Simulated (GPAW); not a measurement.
# Energy-loss spectra of TiTe2 at finite momentum

What would EELS show for TiTe2 at finite q?

Calculated with GPAW 26.7.0; DFT, PBE, plane-wave PAW (GPAW data sets), scalar-relativistic, RPA, finite momentum transfer.

## Step 1: The starting structure

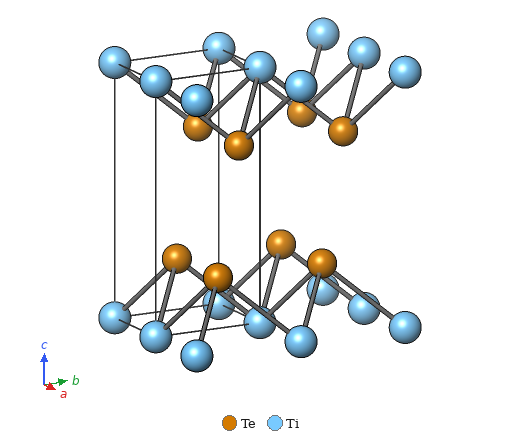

The cell as given, slightly off an axis (tellurium orange, titanium blue). 2×2×1 cells are drawn. Bonds to atoms that aren't drawn are left out. Some periodic images of atoms are drawn too.

## Step 2: Ground state

First the ground state: is it a metal or has it a gap?

This step: DFT, PBE, plane-wave PAW (GPAW data sets), scalar-relativistic, ground state (GPAW 26.7.0).

The input, gs.py:

```python
from ase import Atoms
from ase.dft.bandgap import bandgap
from gpaw import GPAW, PW, FermiDirac

atoms = Atoms(['Te', 'Te', 'Ti'],
              cell=[[3.777000000004, 0.000000000000, 0.000000000000],
                    [-1.888500000002, 3.270977950097, 0.000000000000],
                    [0.000000000000, 0.000000000000, 6.498000000000]],
              scaled_positions=[[0.333333333333, 0.666666666667, 0.737200000000],
                                [0.666666666667, 0.333333333333, 0.262800000000],
                                [0.000000000000, 0.000000000000, 0.000000000000]],
              pbc=[True, True, True])
atoms.calc = GPAW(mode=PW(500), xc='PBE', kpts={'size': (7, 7, 4), 'gamma': True},
                  occupations=FermiDirac(0.05), maxiter=150, txt='gs.txt')
print('energy (eV)', atoms.get_potential_energy())
print('Fermi level (eV)', atoms.calc.get_fermi_level())
print('valence electrons', atoms.calc.get_number_of_electrons())
print('gap (eV)', bandgap(atoms.calc, output=None)[0])
print('direct gap (eV)', bandgap(atoms.calc, direct=True, output=None)[0])
atoms.calc.write('gs.gpw')
```

Started as:

```console
$ OMP_NUM_THREADS=1 python gs.py
```

Numbers of over 12 decimals in the logs are rounded to 6 here.

The program printed:

```text
__  _  _
 | _ |_)|_||  |
 |__||  | ||/\| - 26.7.0

Versions:
  Python: 3.12.14
  ASE:    3.29.0
  Numpy:  2.5.5
  Scipy:  1.18.1
  Libxc:  7.0.0

Input parameters:
  mode=PW(ecut=500.0),
  kpts=MonkhorstPack(size=(7, 7, 4), gamma=True),
  maxiter=150,
  occupations=Occupations(name='fermi-dirac', width=0.05, fixmagmom=False),
  xc=XC(name='PBE')

Diagonalizing LCAO Hamiltonian
Converting LCAO to pw mode

        Te

[...]
| band index |      eig [eV] | occ [0-2] |
|          0 |       -50.814 |     2.000 |
|          1 |       -27.075 |     2.000 |
|          2 |       -27.075 |     2.000 |
[...]
|         16 |         9.718 |     0.000 |
|        ... |               |           |
|         18 |        12.599 |     0.000 |

No gap
No difference between direct/indirect transitions

--- standard output ---
energy (eV) -15.160144
Fermi level (eV) 6.633295
valence electrons 24.0
gap (eV) 0.0
direct gap (eV) 0.0
[key lines of the parts left out:]
Converged in 11 steps
Free energy:     -15.165484
dipole moment: (-6.004101, -10.399408, -20.659067)  # |e|*Ang
```

Run time: 19 s. Hardware: 1 thread of Arm Neoverse V1, shared host; peak memory 0.17 GiB.

Numbers from this step:

```
energy       : -15.16 eV
Fermi energy : 6.633 eV
electrons    : 24
```

There are states at the Fermi level within the smearing, so the occupations stay smeared.

## Step 3: Bands for the response

The response needs many more empty bands than the density does.

This step: DFT, PBE, plane-wave PAW (GPAW data sets), scalar-relativistic, bands at fixed density (GPAW 26.7.0).

The input, nscf.py:

```python
from ase.dft.bandgap import bandgap
from gpaw import GPAW, FermiDirac

calc = GPAW('gs.gpw').fixed_density(kpts={'size': (10, 10, 5), 'gamma': True}, nbands=57, convergence={'bands': 51},
                                    occupations=FermiDirac(0.05), txt='nscf.txt')
print('gap (eV)', bandgap(calc, output=None)[0])
print('direct gap (eV)', bandgap(calc, direct=True, output=None)[0])
print('top band over the Fermi level (eV)', min(calc.get_eigenvalues(kpt=k)[50] for k in range(len(calc.get_ibz_k_points()))) - calc.get_fermi_level())
calc.write('full.gpw', mode='all')
```

Started as:

```console
$ OMP_NUM_THREADS=1 python nscf.py
```

The program printed:

```text
Diagonalizing LCAO Hamiltonian
Converting LCAO to pw mode
convergence criteria:
- Maximum integral of absolute [eigenst]ate change: 4e-08 eV^2 / valence electron
maximum number of iterations: 150

SCF iterations
|iter     |      energy | eigst |  dens |
|iter:   1||             | +3.62 |       |
|iter:   2||             | +2.32 |       |
|iter:   3||             | +1.35 |       |
[...]
|iter:  13||             | -6.78 |       |
|iter:  14||             | -7.26 |       |
|iter:  15||             | -7.61c|       |
SCF steps: 15
  __  _  _
 | _ |_)|_||  |
 |__||  | ||/\| - 26.7.0

Versions:
  Python: 3.12.14
  ASE:    3.29.0
  Numpy:  2.5.5
  Scipy:  1.18.1
  Libxc:  7.0.0

Input parameters:
  mode=PW(ecut=500.0),
  convergence={'bands': 51},
  gpts=array([20, 20, 35]),
  kpts=MonkhorstPack(size=(10, 10, 5), gamma=True),
  maxiter=150,
  nbands=57,
  occupations=Occupations(name='fermi-dirac', width=0.05, fixmagmom=False),
  parallel={},
  xc=XC(name='PBE')

--- standard output ---
gap (eV) 0.0
direct gap (eV) 0.0
top band over the Fermi level (eV) 26.573203
```

Run time: 2.4 min. Hardware: 1 thread; peak memory 0.29 GiB.

## Step 4: Loss at finite momentum

The inverse dielectric function at finite momentum is what electrons and inelastic X-rays measure.

This step: DFT, PBE, plane-wave PAW (GPAW data sets), scalar-relativistic, RPA, finite momentum transfer (GPAW 26.7.0).

The input, eels.py:

```python
import numpy as np
from gpaw.response.df import DielectricFunction

df = DielectricFunction('full.gpw', frequencies={'type': 'nonlinear', 'domega0': 0.03, 'omega2': 8},
                        ecut=60,
                        eta=0.15,
                        nbands=51,
                        txt='df.txt')
for i, q_c in enumerate([[0.1000000000, 0.0000000000, 0.0000000000], [0.2000000000, 0.0000000000, 0.0000000000], [0.5000000000, 0.0000000000, 0.0000000000]]):
    df.get_eels_spectrum(xc='RPA', q_c=np.array(q_c), filename=f'eels_{i}.csv')
```

Started as:

```console
$ OMP_NUM_THREADS=1 python eels.py
```

The program printed:

```text
Using integrator: PointIntegrator
NonLinearFrequencyDescriptor(from 0.000 to 89.957 eV, 531 points)
Nonperiodic BCs:  [False False False]
Using integrator: PointIntegrator
NonLinearFrequencyDescriptor(from 0.000 to 89.957 eV, 531 points)
Nonperiodic BCs:  [False False False]
Using integrator: PointIntegrator

Calculating chi0 body with:
    Ground state adapter containing:
    Number of spins: 1
    Number of kpoints: 500
    Number of irreducible kpoints: 58
    Number of completely occupied states: 9
    Number of partially occupied states: 13

    Linear response parametrization:
    q_c: [0.1, 0.0, 0.0]
    Number of frequency points: 531
    Planewave cutoff: 60.0
    Number of bands: 51
    Number of planewaves: 88
    Broadening (eta): 0.15

Integrating chi0 body.

Symmetries of q_c:
    Direct symmetries (Uq -> q): 2
    Indirect symmetries (TUq -> q): 0
In total 2 allowed symmetries.

275 groups of equivalent kpoints. 45.000000% reduction.

Integral kind: spectral function
```

Run time: 95 s. Hardware: 1 thread; peak memory 0.42 GiB.

This step gave:

| Property | Result |
| --- | --- |
| centre of weight of the strongest loss peak in the window | 18.40 eV |

The loss function −Im 1/ε(q,E) has structure finer than the step of the table below, so its rows give means over 2 eV, whole bins alone (the curve runs from 0 to 26.4 eV). Peaks (eV: height): q = 0.19 Å⁻¹ 18.5: 3.48; q = 0.38 Å⁻¹ 18.5: 3.23; q = 0.96 Å⁻¹ 21.5: 1.81.

The momentum lies along (0.87, 0.50, 0.00); shown as far as the bands summed reach, 26 eV; sum at mesh points, not converged in k. Loss function −Im 1/ε(q,E) against energy loss; means over each step:

| energy loss (eV) | q = 0.19 Å⁻¹ | q = 0.38 Å⁻¹ | q = 0.96 Å⁻¹ |
| --- | --- | --- | --- |
| 2 | 0.0681 | 0.0531 | 0.0338 |
| 4 | 0.120 | 0.120 | 0.0984 |
| 6 | 0.227 | 0.217 | 0.171 |
| 8 | 0.196 | 0.197 | 0.220 |
| 10 | 0.301 | 0.277 | 0.233 |
| 12 | 0.541 | 0.487 | 0.327 |
| 14 | 0.790 | 0.733 | 0.469 |
| 16 | 1.44 | 1.26 | 0.632 |
| 18 | 3.06 | 2.79 | 1.14 |
| 20 | 2.07 | 2.10 | 1.51 |
| 22 | 0.957 | 1.13 | 1.76 |
| 24 | 0.618 | 0.698 | 1.34 |

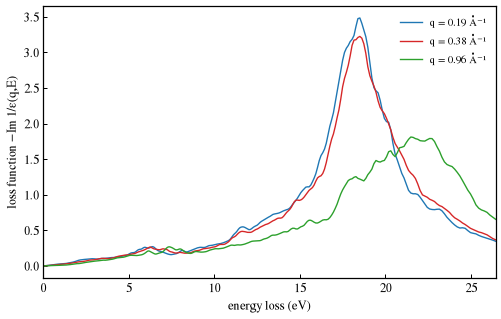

Loss function −Im 1/ε(q,E) against energy loss.

## Step 5: Summary of results

```json
{
 "centre of weight of the strongest loss peak in the window (loss at finite momentum, q = 0.19 per Å)": "18.4 eV"
}
```

**Reading.** At q = 0.19 Å⁻¹ the loss function has distinct maxima near 18.5 eV. Heights and fine structure depend on the k-mesh and the broadening typed. Spin-orbit coupling is left out although heavy atoms are present. The window ends at 26 eV, and stronger loss can lie above it. 

[Machine, clock and banner lines and Python warnings are left out of the logs.]

[Logs are printed without paths, hosts, clocks, repeated set-up lines and the standing remarks that a program may print on its own settings, such as how far it seeks lower states.]

[Hosts, paths, dates, database ids (printed as entryN), source tags and the programs' standing remarks are cut or masked in the printed files.]
